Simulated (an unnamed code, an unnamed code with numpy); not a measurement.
# Bi2Te3 (Tellurobismuthite): band edges, effective masses and transport, part 2 of 2

Wanted: the gap, valleys, effective masses and constant-relaxation-time transport of Bi2Te3 (Tellurobismuthite).

unnamed code; DFT PBEsol, scalar-relativistic, plane waves, PAW.

So far, gap on the ground-state mesh (eV): step 2 (a first look on a coarse mesh) 0.239; step 3 (relaxation) 0.215; step 4 (tight relaxation) 0.214; step 8 (curvature at the band edges) 0.214.

### Step 9. Boltzmann transport at constant relaxation time

Boltzmann transport with one relaxation time: doping only moves the chemical potential, and τ drops out of the Seebeck and Hall coefficients.

This step: DFT PBEsol, scalar-relativistic, plane waves, PAW (unnamed code with numpy post-processing).

Numbers from this step:

```
hole density-of-states mass at 300 K     : 0.0858 m_e, all valleys
electron density-of-states mass at 300 K : 0.0834 m_e, all valleys; rough where light
gap used                                 : 0.214 eV
```

Rigid bands, constant relaxation time; rows that the mesh does not resolve are left out; y agrees with x. Transport, by row, the first 40 of 42 rows:

```
T (K)  doping (cm^-3, + holes)  mu - E_VBM (eV)  S x (uV/K)  S z (uV/K)  sigma/tau x (1/(Ω m s))  sigma/tau z (1/(Ω m s))  kappa_e/tau x (W/(m K s))  kappa_e/tau z (W/(m K s))  S² sigma/tau x (W/(m K² s))  S² sigma/tau z (W/(m K² s))  R_H, B along z (cm³/C)  Lorenz number (1e-8 V²/K²)  conductivity mass (m_e)  minority/majority carriers  mean S with tau ~ 1/DOS (uV/K)
  300                 -1.00e21           0.7345       -51.9       -55.2                  1.33e20                  7.10e19                    9.34e14                    5.10e14                      3.59e11                      2.16e11                -0.00185                        2.35                     0.25                    2.90e-16                           -13.9
  300                 -3.00e20           0.6248       -79.9       -99.1                  4.90e19                  2.30e19                    3.81e14                    1.68e14                      3.13e11                      2.26e11                 -0.0112                        2.56                    0.209                    6.70e-14                             3.1
  300                 -1.00e20            0.541       -86.8      -119.1                  1.96e19                  6.64e18                    1.62e14                    6.32e13                      1.48e11                      9.42e10                 -0.0464                        2.81                    0.184                    5.10e-12                             9.8
  300                 -3.00e19           0.4586       -91.9       -98.4                  7.19e18                  2.15e18                    6.72e13                    2.34e13                      6.07e10                      2.08e10                  -0.189                        3.18                    0.153                    4.10e-10                            37.1
  300                 -1.00e19           0.3735       -75.1       -65.3                  3.01e18                  9.98e17                    2.55e13                    8.45e12                      1.70e10                       4.26e9                  -0.621                        2.82                     0.12                     3.30e-8                            -8.2
  300                  1.00e19          -0.1074       160.2       177.8                  3.14e18                  1.03e18                    2.68e13                    9.26e12                      8.06e10                      3.26e10                   0.675                        2.87                    0.116                     2.40e-7                            -7.8
  300                  3.00e19          -0.1562       123.6       137.9                  7.93e18                  2.78e18                    5.70e13                    2.20e13                      1.21e11                      5.29e10                   0.216                        2.43                    0.136                     1.20e-8                            -4.4
  300                  1.00e20          -0.2233        88.1       102.8                  2.00e19                  7.87e18                    1.45e14                    6.17e13                      1.55e11                      8.32e10                  0.0581                        2.44                    0.176                    2.70e-10                              -5
  300                  3.00e20          -0.2999        60.1        80.4                  4.31e19                  1.98e19                    3.13e14                    1.56e14                      1.56e11                      1.28e11                  0.0132                        2.46                    0.239                    4.70e-12                            -4.6
  300                  1.00e21          -0.4087        51.6        72.5                  9.33e19                  5.78e19                    7.29e14                    4.69e14                      2.49e11                      3.04e11                 9.36e-4                        2.63                    0.346                    2.10e-14                            -5.6
  600                 -1.00e21           0.7147       -98.7      -115.9                  1.25e20                  6.86e19                    1.69e15                    1.03e15                      1.22e12                      9.22e11                -0.00201                        2.31                    0.265                     5.80e-9                           -11.4
  600                 -3.00e20           0.5919        -143      -171.9                  4.57e19                  2.17e19                    7.03e14                    3.40e14                      9.34e11                      6.42e11                  -0.011                        2.57                    0.224                     2.10e-7                            10.8
  600                 -1.00e20           0.4988      -173.9      -216.7                  1.79e19                  7.11e18                    3.32e14                    1.46e14                      5.40e11                      3.34e11                  -0.045                        3.15                    0.197                     3.80e-6                            24.7
  600                 -3.00e19            0.405      -193.4      -227.6                  6.45e18                  2.28e18                    1.48e14                    6.63e13                      2.41e11                      1.18e11                  -0.188                        3.98                    0.167                     7.70e-5                            -5.8
  600                 -1.00e19           0.3219      -209.1      -221.4                  2.57e18                  9.02e17                    6.35e13                    2.86e13                      1.12e11                      4.42e10                  -0.624                        4.29                     0.14                      0.0012                           -58.8
  600                 -3.00e18           0.2403      -247.3      -244.8                  9.04e17                  3.31e17                    2.80e13                    1.21e13                      5.53e10                      1.98e10                   -2.03                         5.3                    0.121                       0.018                          -128.6
  600                 -1.00e18           0.1827      -228.5      -220.6                  4.00e17                  1.49e17                    2.86e13                    1.17e13                      2.09e10                       7.26e9                   -3.99                        12.1                        -                        0.15                          -170.6
  600                 -1.00e17           0.1368       -30.1       -16.5                  2.60e17                  9.72e16                    3.77e13                    1.53e13                       2.36e8                     26400000                   -2.07                        24.5                        -                        0.81                          -128.9
  600                  1.00e17           0.1253        50.4        66.9                  2.55e17                  9.50e16                    3.85e13                    1.56e13                       6.47e8                       4.25e8                  -0.542                        25.5                        -                        0.81                           -95.8
  600                  1.00e18           0.0817       300.4       330.8                  3.42e17                  1.27e17                    3.15e13                    1.32e13                      3.09e10                      1.39e10                    3.39                        15.6                        -                        0.15                            66.3
  600                  3.00e18           0.0309       354.7       393.1                  7.43e17                  2.76e17                    2.48e13                    1.11e13                      9.35e10                      4.27e10                    2.21                        5.73                    0.147                       0.023                           148.4
  600                  1.00e19          -0.0347       296.6       337.1                  2.21e18                  8.41e17                    4.13e13                    2.01e13                      1.95e11                      9.56e10                   0.717                        3.25                    0.161                       0.002                           106.9
  600                  3.00e19          -0.0999       233.2       273.6                  5.92e18                  2.36e18                    9.56e13                    4.93e13                      3.22e11                      1.77e11                   0.228                        2.82                    0.179                     1.90e-4                            52.6
  600                  1.00e20          -0.1804       172.4       213.4                  1.63e19                  7.16e18                    2.51e14                    1.40e14                      4.86e11                      3.26e11                  0.0594                        2.68                    0.212                     1.20e-5                            15.5
  600                  3.00e20          -0.2672       130.3         173                  3.81e19                  1.94e19                    5.95e14                    3.66e14                      6.47e11                      5.79e11                  0.0142                        2.71                    0.265                     7.30e-7                            -2.4
  600                  1.00e21          -0.3844       104.6       141.8                  9.15e19                  6.01e19                    1.45e15                    1.02e15                      1.00e12                      1.21e12                 0.00143                        2.68                    0.348                     2.30e-8                            -2.8
  900                 -1.00e21           0.6822      -137.2      -168.3                  1.15e20                  6.67e19                    2.15e15                    1.49e15                      2.16e12                      1.89e12                -0.00206                        2.17                    0.285                     4.30e-6                            -7.3
  900                 -3.00e20           0.5425        -196      -235.3                  4.10e19                  2.08e19                    9.04e14                    5.17e14                      1.58e12                      1.15e12                 -0.0109                        2.51                    0.247                     8.70e-5                             8.8
  900                 -1.00e20           0.4331      -244.9      -293.9                  1.56e19                  7.08e18                    4.37e14                    2.27e14                      9.35e11                      6.11e11                 -0.0436                        3.19                    0.221                      0.0011                             -11
  900                 -3.00e19           0.3236      -285.4      -333.2                  5.46e18                  2.30e18                    2.38e14                    1.26e14                      4.44e11                      2.55e11                  -0.172                        5.06                    0.195                       0.014                           -65.7
  900                 -1.00e19           0.2376      -269.2      -294.1                  2.38e18                  9.87e17                    2.31e14                    1.30e14                      1.73e11                      8.54e10                  -0.406                        11.4                        -                        0.12                          -114.2
  900                 -3.00e18           0.1808      -147.5        -131                  1.56e18                  6.63e17                    2.86e14                    1.61e14                      3.40e10                      1.14e10                  -0.401                        21.5                        -                        0.48                          -121.9
  900                 -1.00e18           0.1613       -71.2       -37.2                  1.44e18                  6.22e17                    3.02e14                    1.68e14                       7.33e9                       8.60e8                   -0.28                        24.5                        -                        0.78                          -112.9
  900                 -1.00e17           0.1523       -31.8         9.8                  1.42e18                  6.15e17                    3.06e14                    1.69e14                       1.43e9                     58900000                  -0.203                        25.2                        -                        0.98                          -106.5
  900                  1.00e17           0.1503       -22.7        20.4                  1.41e18                  6.14e17                    3.07e14                    1.70e14                       7.29e8                       2.55e8                  -0.185                        25.3                        -                        0.98                          -104.6
  900                  1.00e18           0.1414        18.3        67.9                  1.40e18                  6.16e17                    3.08e14                    1.69e14                       4.68e8                       2.84e9                 -0.0984                        25.5                        -                        0.78                           -95.3
  900                  3.00e18           0.1222       105.4       165.7                  1.44e18                  6.44e17                    3.02e14                    1.63e14                      1.60e10                      1.77e10                  0.0874                        24.2                        -                        0.48                             -68
  900                  1.00e19           0.0685       276.8       345.7                  1.98e18                  9.29e17                    2.41e14                    1.29e14                      1.52e11                      1.11e11                   0.343                        13.9                        -                        0.12                            28.4
  900                  3.00e19          -0.0109       314.4       379.2                  4.44e18                  2.17e18                    1.93e14                    1.11e14                      4.39e11                      3.12e11                   0.199                        4.98                    0.233                       0.017                              90
  900                  1.00e20           -0.112       255.1       315.9                  1.29e19                  6.74e18                    3.36e14                    2.16e14                      8.40e11                      6.73e11                  0.0566                        3.03                     0.26                      0.0014                            57.5
```

Mean of the diagonal. Table of Seebeck coefficient by p-type doping:

| p-type doping (cm^-3) | 300 K (μV/K) | 600 K (μV/K) | 900 K (μV/K) |
| --- | --- | --- | --- |
| 1.0e17 | - | 55.9 | -8.4 |
| 1.0e18 | - | 310 | 34.8 |
| 3.0e18 | - | 368 | 126 |
| 1.0e19 | 166 | 310 | 300 |
| 3.0e19 | 128 | 247 | 336 |
| 1.0e20 | 93 | 186 | 275 |
| 3.0e20 | 66.9 | 144 | 216 |
| 1.0e21 | 58.6 | 117 | 164 |

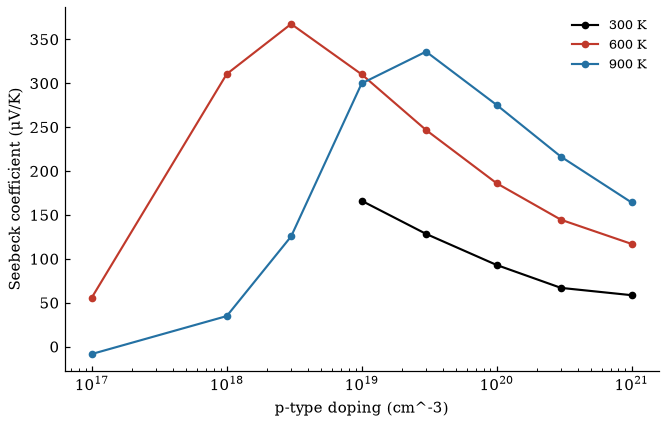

Seebeck coefficient against p-type doping.

The density of states has structure finer than the step of the table below, so its rows give means over 0.2 eV, whole bins alone (the curve runs from -1.5 to 1.7 eV). Peaks (eV: height): -0.70: 5.81, 0.96: 4.85, 1.18: 5.24.

The density of states by energy, zero at the valence-band maximum; means over each step:

```csv
energy (eV),density of states (states/eV/cell)
-1.4,3.87
-1.2,4.02
-1.0,4.84
-0.8,4.83
-0.6,4.49
-0.4,1.60
-0.2,0.222
0.0,0.00305
0.2,0.00245
0.4,0.0331
0.6,0.531
0.8,2.20
1.0,4.31
1.2,4.82
1.4,4.56
1.6,3.69
```

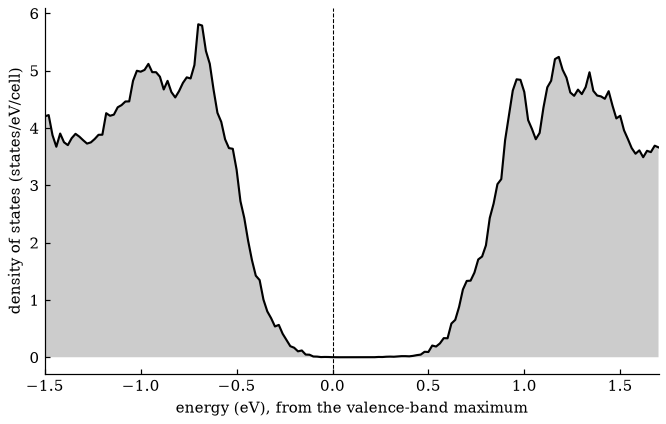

Density of states against energy.

The hot, lightly doped rows show conduction by both carriers. Its onset is set by the gap, which a semilocal level does not get right.

Settings: bands on 12×12×12 points, 1078 star functions (5 a point), sums on 90×90×90; no shift of the gap.

The thermal density-of-states mass of electrons, 0.083 mₑ, agrees with 0.081 mₑ from the curvature and the valley count.

### Step 10. Results

```json
{
  "gap": "0.214 eV, direct",
  "valence-band maximum": "k = (0, 0, 0)",
  "conduction-band minimum": "k = (0, 0, 0)",
  "electron masses (mₑ)": "0.0692, 0.0692, 0.113",
  "hole masses (mₑ)": "0.0544, 0.0544, 0.12",
  "Seebeck coefficient at 300 K, n-type 1e19 cm⁻³ (x, y, z)": "-75, -75, -65 µV/K",
  "Seebeck coefficient at 300 K, p-type 1e19 cm⁻³ (x, y, z)": "160, 160, 178 µV/K"
}
```

In words: Bi2Te3 (Tellurobismuthite) has a direct gap of 0.21 eV at this level, from k = (0, 0, 0) to k = (0, 0, 0), with conductivity masses of 0.079 mₑ (from the curvature) for electrons and 0.067 mₑ for holes. The conduction valley is anisotropic: its heaviest mass is 1.6 times its lightest. It turns non-parabolic quickly (3.9 per eV), so the mass rises with filling. At 1e20 cm⁻³ and 300 K the power factor over τ is about equal for electrons and holes. At low doping and high temperature, carriers excited across this gap cut the Seebeck coefficient and raise the Lorenz number. Semilocal functionals usually give gaps that are too small, and light masses that are too light along with them. Spin–orbit coupling is left out, which can shift and split bands of the heavier elements. If the crystal is layered, the relaxed spacing and all that follows from it lack the dispersion forces that bind the layers.

Computed beside measured:

| quantity | measured | PBEsol |
| --- | --- | --- |
| lattice constant a (Å) | 4.3866 | 4.381 (-0.1 %) |
| lattice constant c (Å) | 30.4978 | 30.301 (-0.6 %) |
| band gap (least gap) (eV) | 0.14 | 0.21 (+0.07 eV) |

Measured values from arxiv:1611.02859 (2016) and pmc:11014947 (2024).

Verdict: The lattice constant a is off by -0.1 %: good agreement. The lattice constant c is off by -0.6 %: good agreement. The band gap is off by +0.07 eV. An optical gap can lie under the band gap by the exciton's binding. Spin-orbit coupling, left out here, can change the gap with such heavy elements. Zero-point and thermal motion shift the measured gap. The grades are ours: good and fair within 0.7 and 1.5 % for the lattice constant a and 0.8 and 2 % for the lattice constant c. Zero-point motion and thermal expansion (measured at up to 300 K) are not in the computed lattice constants.

Measured cost of this study's runs, whether or not they are used above (unnamed code, PBEsol, Bi2Te3, 5 atoms, cutoff 420 eV), all on 1 × NVIDIA GB200 with 16 threads of Arm Neoverse V2, shared host:

| run | k-mesh | dense mesh | runs | wall time |
| --- | --- | --- | --- | --- |
| SCF | 6×6×6 | – | 1 | 1.5 s |
| cell relaxation | 9×9×9 | – | 2 | 4.1 to 4.6 s each |
| SCF, dense-mesh levels and bands, from a saved state | 9×9×9 | 12×12×12 | 1 | 2.4 s |
| SCF and states at listed k-points, from a saved state | 9×9×9 | – | 3 | 2.3 to 2.5 s each |

[Launcher and loader lines and one remark on files are left out of these logs.]

[Logs are printed without paths, hosts, clocks, repeated set-up lines and the standing remarks that a program may print on its own settings, such as how far it seeks lower states.]

[Hosts, paths, dates, database ids (printed as entryN), source tags and the programs' standing remarks are cut or masked in the printed files.]
